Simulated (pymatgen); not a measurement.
# LiCoO₂ seen with X-rays and with neutrons

LiCoO₂ (space group P6₃mc, No. 186); a = 2.939 Å and c = 9.860 Å (computed by DFT). The two patterns below are simulations from the same structure, for Co Kα₁ radiation (1.7890 Å) and neutrons of 1.494 Å (without magnetic scattering). The axis d doesn’t depend on the wavelength, so lines of the same planes stand at the same place.

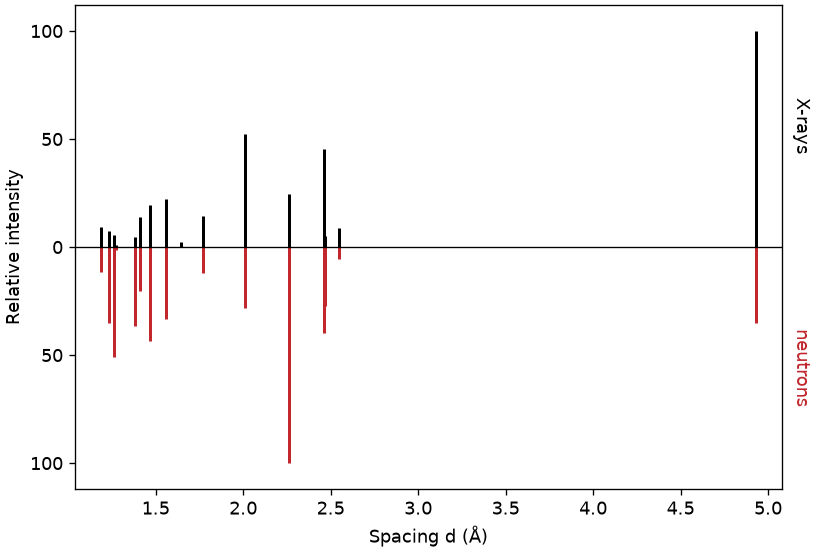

In the range that both cover, (002) (d = 4.930 Å) is the strongest line with X-rays and (102) (d = 2.261 Å) with neutrons. (102) goes from 25 % with X-rays to 100 % with neutrons. (002) goes from 100 % with X-rays to 35 % with neutrons. X-rays scatter from electrons, so Co with 27 of them outweighs Li with 3, and the atoms' scattering falls off towards small d. Neutrons scatter from nuclei, without such a fall-off, and with scattering lengths that have nothing to do with the number of electrons: 2.5 fm for Co, 5.8 fm for O and −1.9 fm for Li. The negative sign of Li means a phase opposite to that of the other nuclei. Both patterns are scaled to their strongest line in the range shown; lines under about 0.5 % are missing.

What the underlying runs cost (pymatgen, LiCoO2), all on 1 thread of Arm Neoverse V2, shared host:

| run | wall time |
| --- | --- |
| X-ray powder pattern | 1.2 s |
| neutron powder pattern | 1.2 s |
